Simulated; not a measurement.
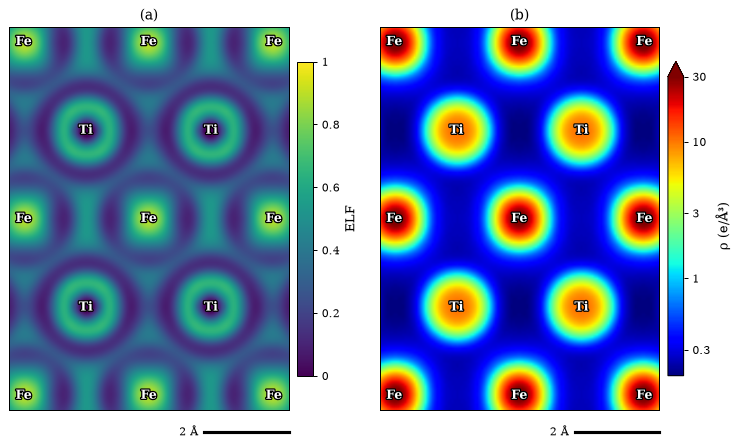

Figure 1: TiFe. (a) ELF; (b) valence electron density on the (011̄) plane of the conventional cell.

Space group Pm-3m; the program warned that a starting moment wasn't kept; spin-polarised, but the moments vanished.

Level of theory: Kohn-Sham DFT of a periodic cell, revPBE, built-in PAW.

Input file:

```
crystal:
  lattice:
    - [2.976, 0.0, 0.0]
    - [0.0, 2.976, 0.0]
    - [0.0, 0.0, 2.976]
  atoms:
    - { symbol: Fe, position: [0.0, 0.0, 0.0], spin: 3.0 }
    - { symbol: Ti, position: [0.5, 0.5, 0.5], spin: 1.0 }
hamiltonian:
  xc: revpbe
  pseudopotentials: { kind: paw }
magnetization:
  spin_polarized: true
kpoints:
  mp_grid: { grid: [9, 9, 9] }
  band_path:
    path:
      - [[0.0, 0.0, 0.0], [0.0, 0.5, 0.0], [0.5, 0.5, 0.0], [0.0, 0.0, 0.0], [0.5, 0.5, 0.5], [0.0, 0.5, 0.0]]
      - [[0.5, 0.5, 0.0], [0.5, 0.5, 0.5]]
    npoints: 14
scf:
  occupations: { method: fermi_dirac, width: 0.05 }
  n_extra_bands: 6
output:
  forces: true
  stress: true
  eigenvalues: true
  fatbands: false
  write_density: true
  write_potential: true
  elf: true
  volumetric_format: npy
```

Command:

```sh
dft run input.yaml --threads 2 --pin off --max-ram 5632MiB --backend cpu --events-out ev --progress --plain --runs-dir out
```

Below, planes, directions and counts refer to the conventional cell (a = 2.98 Å, b = 2.98 Å, c = 2.98 Å, α = 90.00°, β = 90.00°, γ = 90.00°).

Read the bonding off the picture.

- Atoms in the plane: Fe and Ti.
- Ti–Fe (2.58 Å): ρ is about 0.3 e/Å³ halfway; the ELF is about 0.25 at the midpoint (no shared electron pair shows on this line).
- Between the atoms the lowest density in this plane is 0.19 e/Å³.
- The features right at Fe and Ti lie inside the PAW spheres, where the map follows smoothed inner orbitals and isn't to be read closely.

Metal or insulator at this level of theory?

It is metallic or semimetallic at this level of theory: no gap opens.

Timing: the revPBE band structure behind this (2 atoms in its input) took 1.7 s of wall time on 2 threads of AMD EPYC 9R45 (Zen 5), with a peak memory of 0.41 GiB. The host was shared, and the program was a development build.
